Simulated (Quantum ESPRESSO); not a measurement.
# The (110) face of bcc Rb (4-atom slab): surface electronic structure, part 5 of 9

How far below the vacuum do the levels of the (110) face of bcc Rb (4-atom slab) lie, and where along the normal do they sit?

Quantum ESPRESSO 7.5; DFT, PBEsol, plane waves, ultrasoft GBRV pseudopotentials, scalar-relativistic (the session's first sound run).

So far. Step 2 (The crystal that the slab is cut from: self-consistent …): The run ends at a pressure of -0.05 GPa. Step 4 (Projected DOS and spectra): At the Fermi level the DOS is 1.04 states/eV a cell, and on the broadened curves Rb 5s holds 48 % of the total there.

## Step 6: Self-consistent run

The self-consistent run comes first.

The input, scf.in:

```
&control
  calculation = 'scf'
  prefix = 'pes'
  outdir = './tmp'
  pseudo_dir = './pp'
  tprnfor = .true.
/
&system
  ibrav = 0
  nat = 4
  ntyp = 1
  ecutwfc = 40.0
  ecutrho = 200.0
  occupations = 'smearing'
  nbnd = 36
  smearing = 'fd'
  degauss = 0.00367
/
&electrons
  conv_thr = 4e-09
  mixing_beta = 0.3
  electron_maxstep = 120
  mixing_mode = 'local-TF'
/
ATOMIC_SPECIES
Rb 85.4678 rb_pbesol_v1.uspp.F.UPF
CELL_PARAMETERS angstrom
 4.854072150 0.000000000 0.000000000
 -6.472094580 4.576462910 0.000000000
 0.000000000 0.000000000 27.889998680
ATOMIC_POSITIONS crystal
Rb 0.000000000 0.000000000 0.713158850
Rb -0.000000200 0.500000000 0.571052950
Rb 0.000000000 0.000000000 0.428947070
Rb -0.000000200 0.500000000 0.286841160
K_POINTS automatic
14 14 1 0 0 0
```

Run with:

```console
> OMP_NUM_THREADS=1 mpirun -n 8 pw.x -nk 8 -in scf.in > scf.out
```

What it wrote:

```text
[banner, memory and clock lines left out]
Program PWSCF v.7.5 starts

          URL

     Message from routine setup:
     using ibrav=0 with symmetry is DISCOURAGED, use correct ibrav instead

     G-vector sticks info

     bravais-lattice index     =            0
     lattice parameter (alat)  =       9.1729  a.u.
     unit-cell volume          =    4181.0106 (a.u.)^3
     number of atoms/cell      =            4
     number of atomic types    =            1
     number of electrons       =        36.00
     number of Kohn-Sham states=           36
     kinetic-energy cutoff     =      40.0000  Ry
     charge density cutoff     =     200.0000  Ry
     scf convergence threshold =      4.0E-09
     mixing beta               =       0.3000
     number of iterations used =            8  local-TF  mixing
     Exchange-correlation= SLA  PW   PSX  PSC
                           (   1   4  10   8   0   0   0)

     celldm(1)=   9.172867  celldm(2)=   0.000000  celldm(3)=   0.000000
     celldm(4)=   0.000000  celldm(5)=   0.000000  celldm(6)=   0.000000

     crystal axes: (cart. coord. in units of alat)
               a(1) = (   1.000000   0.000000   0.000000 )
               a(2) = (  -1.333333   0.942809   0.000000 )
               a(3) = (   0.000000   0.000000   5.745691 )

     reciprocal axes: (cart. coord. in units 2 pi/alat)
               b(1) = (  1.000000  1.414213 -0.000000 )
               b(2) = (  0.000000  1.060660  0.000000 )
               b(3) = (  0.000000 -0.000000  0.174043 )

     PseudoPot. # 1 for Rb read from file:
     ./pp/rb_pbesol_v1.uspp.F.UPF
     Pseudo is Ultrasoft + core correction, Zval =  9.0
     Generated by new atomic code, or converted to UPF format
     Using radial grid of  881 points,  6 beta functions with:
                l(1) =   0
                l(2) =   0
                l(3) =   1
                l(4) =   1
                l(5) =   2
                l(6) =   2
     Q(r) pseudized with  8 coefficients,  rinner =    1.900   1.900   1.900
                                                       1.900   1.900

     atomic species   valence    mass     pseudopotential
     Rb                9.00    85.46780     Rb( 1.00)

      4 Sym. Ops., with inversion, found ( 2 have fractional translation)

   Cartesian axes

     site n.     atom                  positions (alat units)
         1        Rb     tau(   1) = (   0.0000000   0.0000000   4.0975904  )
         2        Rb     tau(   2) = (  -0.6666667   0.4714045   3.2810938  )
         3        Rb     tau(   3) = (   0.0000000   0.0000000   2.4645973  )
         4        Rb     tau(   4) = (  -0.6666667   0.4714045   1.6481007  )

     number of k points=   100  Fermi-Dirac smearing, width (Ry)=  0.0037

     Number of k-points >= 100: set verbosity='high' to print them.

     Dense  grid:   199847 G-vectors     FFT dimensions: (  45,  72, 240)

     Smooth grid:   143007 G-vectors     FFT dimensions: (  40,  64, 216)

     Initial potential from superposition of free atoms

     starting charge      33.9770, renormalised to      36.0000

     negative rho (up, down):  2.898E-01 0.000E+00
     Starting wfcs are   40 randomized atomic wfcs

     per-process dynamical memory:   286.2 Mb

     Self-consistent Calculation

     iteration #  1     ecut=    40.00 Ry     beta= 0.30
     Davidson diagonalization with overlap
     ethr =  1.00E-02,  avg # of iterations =  7.2

     negative rho (up, down):  2.777E-01 0.000E+00

     total energy              =    -212.66484636 Ry
     estimated scf accuracy    <       0.60410634 Ry

     iteration #  2     ecut=    40.00 Ry     beta= 0.30
     Davidson diagonalization with overlap
     ethr =  1.68E-03,  avg # of iterations =  1.2

     negative rho (up, down):  2.360E-01 0.000E+00

     total energy              =    -212.34394790 Ry
     estimated scf accuracy    <       0.43948172 Ry

     iteration #  3     ecut=    40.00 Ry     beta= 0.30
     Davidson diagonalization with overlap
     ethr =  1.22E-03,  avg # of iterations =  2.1

     negative rho (up, down):  2.398E-01 0.000E+00

     total energy              =    -212.47739858 Ry
     estimated scf accuracy    <       0.06039667 Ry

     iteration #  4     ecut=    40.00 Ry     beta= 0.30
     Davidson diagonalization with overlap
     ethr =  1.68E-04,  avg # of iterations =  5.5

     negative rho (up, down):  2.662E-01 0.000E+00

     total energy              =    -212.45996863 Ry
     estimated scf accuracy    <       0.04943244 Ry

     iteration #  5     ecut=    40.00 Ry     beta= 0.30
     Davidson diagonalization with overlap
     ethr =  1.37E-04,  avg # of iterations =  2.1

     negative rho (up, down):  2.857E-01 0.000E+00

     total energy              =    -212.46609087 Ry
     estimated scf accuracy    <       0.00575509 Ry

     iteration #  6     ecut=    40.00 Ry     beta= 0.30
     Davidson diagonalization with overlap
     ethr =  1.60E-05,  avg # of iterations =  6.4

     negative rho (up, down):  2.845E-01 0.000E+00

     total energy              =    -212.46796642 Ry
     estimated scf accuracy    <       0.00308877 Ry

     iteration #  7     ecut=    40.00 Ry     beta= 0.30
     Davidson diagonalization with overlap
     ethr =  8.58E-06,  avg # of iterations =  5.7

     negative rho (up, down):  2.873E-01 0.000E+00

     total energy              =    -212.46326864 Ry
     estimated scf accuracy    <       0.00735022 Ry

     iteration #  8     ecut=    40.00 Ry     beta= 0.30
     Davidson diagonalization with overlap
     ethr =  8.58E-06,  avg # of iterations =  8.8

     negative rho (up, down):  2.874E-01 0.000E+00

     total energy              =    -212.46573805 Ry
     estimated scf accuracy    <       0.00165652 Ry

     iteration #  9     ecut=    40.00 Ry     beta= 0.30
     Davidson diagonalization with overlap
     ethr =  4.60E-06,  avg # of iterations =  1.3

     negative rho (up, down):  2.874E-01 0.000E+00

     total energy              =    -212.46567250 Ry
     estimated scf accuracy    <       0.00172779 Ry

     iteration # 10     ecut=    40.00 Ry     beta= 0.30
     Davidson diagonalization with overlap
     ethr =  4.60E-06,  avg # of iterations =  1.0

     negative rho (up, down):  2.825E-01 0.000E+00

     total energy              =    -212.46482242 Ry
     estimated scf accuracy    <       0.00156730 Ry

     iteration # 11     ecut=    40.00 Ry     beta= 0.30
     Davidson diagonalization with overlap
     c_bands:  1 eigenvalues not converged
     c_bands:  1 eigenvalues not converged
     c_bands:  1 eigenvalues not converged
     ethr =  4.35E-06,  avg # of iterations = 11.7

     negative rho (up, down):  2.815E-01 0.000E+00

     total energy              =    -212.46485295 Ry
     estimated scf accuracy    <       0.00058780 Ry

     iteration # 12     ecut=    40.00 Ry     beta= 0.30
     Davidson diagonalization with overlap
     ethr =  1.63E-06,  avg # of iterations =  1.9

     negative rho (up, down):  2.747E-01 0.000E+00

     total energy              =    -212.46473762 Ry
     estimated scf accuracy    <       0.00034982 Ry

     iteration # 13     ecut=    40.00 Ry     beta= 0.30
     Davidson diagonalization with overlap
     c_bands:  1 eigenvalues not converged
     ethr =  9.72E-07,  avg # of iterations =  5.9

     negative rho (up, down):  2.713E-01 0.000E+00

     total energy              =    -212.46476225 Ry
     estimated scf accuracy    <       0.00006314 Ry

     iteration # 14     ecut=    40.00 Ry     beta= 0.30
     Davidson diagonalization with overlap
     ethr =  1.75E-07,  avg # of iterations =  2.5

     negative rho (up, down):  2.699E-01 0.000E+00

     total energy              =    -212.46484004 Ry
     estimated scf accuracy    <       0.00002548 Ry

     iteration # 15     ecut=    40.00 Ry     beta= 0.30
     Davidson diagonalization with overlap
     ethr =  7.08E-08,  avg # of iterations =  4.4

     negative rho (up, down):  2.696E-01 0.000E+00

     total energy              =    -212.46485375 Ry
     estimated scf accuracy    <       0.00009379 Ry

     iteration # 16     ecut=    40.00 Ry     beta= 0.30
     Davidson diagonalization with overlap
     ethr =  7.08E-08,  avg # of iterations =  1.7

     negative rho (up, down):  2.722E-01 0.000E+00

     total energy              =    -212.46480094 Ry
     estimated scf accuracy    <       0.00008728 Ry

     iteration # 17     ecut=    40.00 Ry     beta= 0.30
     Davidson diagonalization with overlap
     ethr =  7.08E-08,  avg # of iterations =  2.5

     negative rho (up, down):  2.734E-01 0.000E+00

     total energy              =    -212.46481254 Ry
     estimated scf accuracy    <       0.00000310 Ry

     iteration # 18     ecut=    40.00 Ry     beta= 0.30
     Davidson diagonalization with overlap
     ethr =  8.61E-09,  avg # of iterations =  2.5

     negative rho (up, down):  2.732E-01 0.000E+00

     total energy              =    -212.46481313 Ry
     estimated scf accuracy    <       0.00000025 Ry

     iteration # 19     ecut=    40.00 Ry     beta= 0.30
     Davidson diagonalization with overlap
     ethr =  6.89E-10,  avg # of iterations =  4.7

     negative rho (up, down):  2.730E-01 0.000E+00

     total energy              =    -212.46481267 Ry
     estimated scf accuracy    <       0.00000012 Ry

     iteration # 20     ecut=    40.00 Ry     beta= 0.30
     Davidson diagonalization with overlap
     ethr =  3.22E-10,  avg # of iterations =  3.2

     negative rho (up, down):  2.731E-01 0.000E+00

     total energy              =    -212.46481281 Ry
     estimated scf accuracy    <       0.00000030 Ry

     iteration # 21     ecut=    40.00 Ry     beta= 0.30
     Davidson diagonalization with overlap
     ethr =  3.22E-10,  avg # of iterations =  1.8

     negative rho (up, down):  2.731E-01 0.000E+00

     total energy              =    -212.46481265 Ry
     estimated scf accuracy    <       0.00000002 Ry

     iteration # 22     ecut=    40.00 Ry     beta= 0.30
     Davidson diagonalization with overlap
     ethr =  6.22E-11,  avg # of iterations =  2.1

     negative rho (up, down):  2.731E-01 0.000E+00

     End of self-consistent calculation

     Number of k-points >= 100: set verbosity='high' to print the bands.

     the Fermi energy is     0.2456 ev

!    total energy              =    -212.46481286 Ry
     estimated scf accuracy    <          1.3E-09 Ry
     smearing contrib. (-TS)   =      -0.00229482 Ry
     internal energy E=F+TS    =    -212.46251804 Ry

     The total energy is F=E-TS. E is the sum of the following terms:
     one-electron contribution =    -464.35665411 Ry
     hartree contribution      =     232.74775736 Ry
     xc contribution           =     -51.54329225 Ry
     ewald contribution        =      70.68967096 Ry

     convergence has been achieved in  22 iterations

     negative rho (up, down):  2.731E-01 0.000E+00

     Forces acting on atoms (cartesian axes, Ry/au):

     atom    1 type  1   force =     0.00000000    0.00000000   -0.00053362
     atom    2 type  1   force =     0.00000000    0.00000000    0.00025134
     atom    3 type  1   force =     0.00000000    0.00000000   -0.00025134
     atom    4 type  1   force =     0.00000000    0.00000000    0.00053362

     Total force =     0.000834     Total SCF correction =     0.000023

     XML data file, charge density, pseudopotentials, collected wavefunctions

                                        0.00s GPU  (    1434 calls)
```

Elapsed: 15 min, on 8 MPI ranks of Arm Neoverse N1, shared host; 2 h of CPU time.

Numbers from this step:

| Item | Value |
| --- | --- |
| free energy | -2890.7310 eV |
| Fermi energy | 0.2456 eV |

## Step 7: Planar potential and vacuum level

pp.x writes the bare plus Hartree potential and average.x takes its planar mean, whose flat part in the vacuum is the vacuum level.

The input, pp.in:

```
&inputpp
  prefix = 'pes'
  outdir = './tmp'
  filplot = 'v.dat'
  plot_num = 11
/
```

The input, average.in:

```
1
v.dat
1.0
400
3
3.779
```

Run with:

```console
> OMP_NUM_THREADS=1 pp.x -in pp.in > pp.out
> OMP_NUM_THREADS=1 average.x < average.in > average.out
```

What it wrote:

```text
[banner, memory and clock lines left out]
Program POST-PROC v.7.5 starts

          URL

     ./tmp/pes.save/

     IMPORTANT: XC functional enforced from input :
     Exchange-correlation= PBESOL
                           (   1   4  10   8   0   0   0)
     Any further DFT definition will be discarded
     Please, verify this is what you really want

     G-vector sticks info

     negative rho (up, down):  2.731E-01 0.000E+00

     Calling punch_plot, plot_num =  11
     Writing data to file  v.dat
     Message from routine chdens:
     namelist plot not found or invalid, exiting
```

The job ended after 4 s (1 MPI rank).

This step gave:

- work function, upper face: 2.282 eV
- work function, lower face: 2.282 eV

The planar mean, electrostatic potential oscillates, so the rows of the table below give means over windows of 2 Å about each position, cut where the curve ends. Its maxima inside the range that stand out by 2 % of the span (Å: eV): 10.0: 1.88, 13.9: 1.87, 17.9: 1.88. Its minima: 8.0: -8.59, 12.0: -8.48, 15.9: -8.48, 19.9: -8.59.

From the Fermi level. The planar mean, electrostatic potential by z; means over each step:

```tsv
z (Å)	planar mean, electrostatic potential (eV)
0	2.28
2	2.28
4	2.24
6	1.54
8	-4.27
10	1.39
12	-4.14
14	1.37
16	-4.14
18	1.37
20	-4.26
22	1.65
24	2.25
26	2.28
```

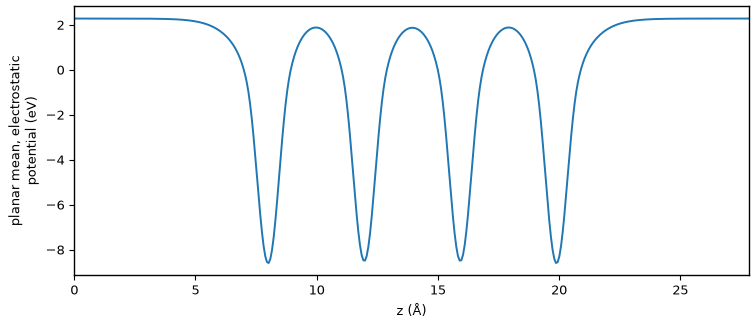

Planar mean, electrostatic potential, plotted against z.

(Continued in part 6 of 9.)

[Logs are printed without paths, hosts, clocks, repeated set-up lines and the standing remarks that a program may print on its own settings, such as how far it seeks lower states.]

[Hosts, paths, dates, database ids (printed as entryN), source tags and the programs' standing remarks are cut or masked in the printed files.]

[Maps of the electrostatic potential energy from the unnamed code leave out the sawtooth potential of an applied field or a dipole correction, so their vacuum need not be flat; work functions include it.]
